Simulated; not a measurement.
# How the atoms of BaTiO₃ vibrate

BaTiO₃, trigonal, space group R3m (No. 160), with a = 5.580 Å and c = 6.846 Å. Drawn are three of the zone-centre modes. The arrows give direction and relative size of each atom's displacement. Modes computed with LDA by linear response.

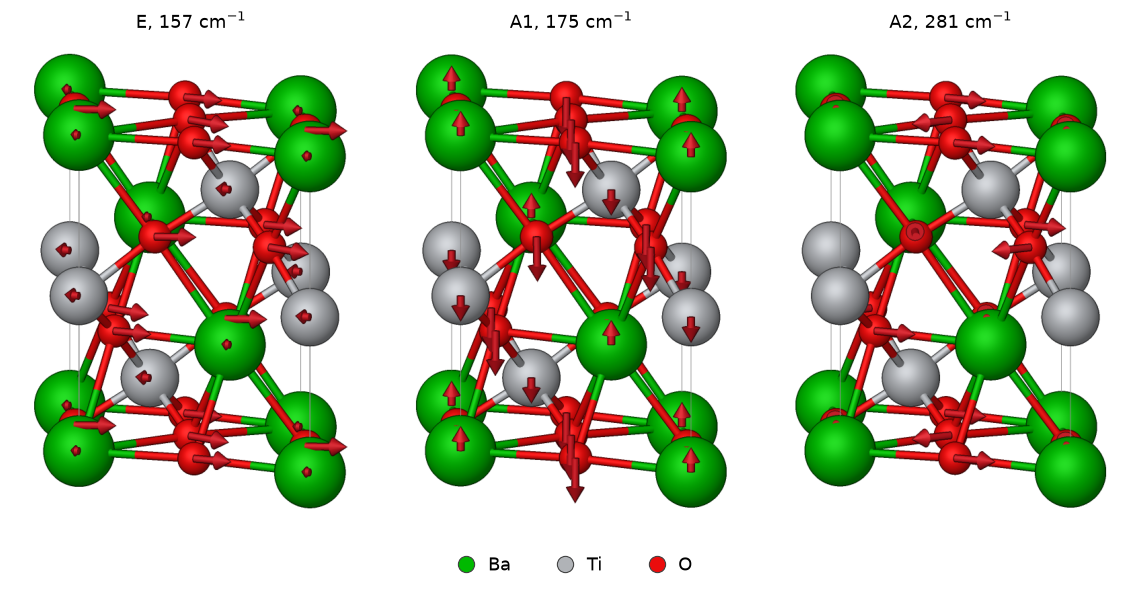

- The E mode at 157 cm⁻¹ is twofold, so the motion can also point elsewhere; in it O has 78 % of the kinetic energy. It is active in infrared absorption and Raman scattering.
- The A1 mode at 175 cm⁻¹: O has 46 % of the kinetic energy. It is active in infrared absorption and Raman scattering.
- The A2 mode at 281 cm⁻¹: the Ba atom and the Ti atom stay at rest and the O atoms move.
- For polar vibrations these are the transverse frequencies; the longitudinal partner, which the crystal's own electric field lifts, lies higher.

The run (DFPT phonons and Raman tensors, LDA, BaTiO3, 5 atoms, k-mesh 9×9×9, cutoff 1142.9 eV) took 8.6 min on 16 threads of Arm Neoverse N1, shared host.
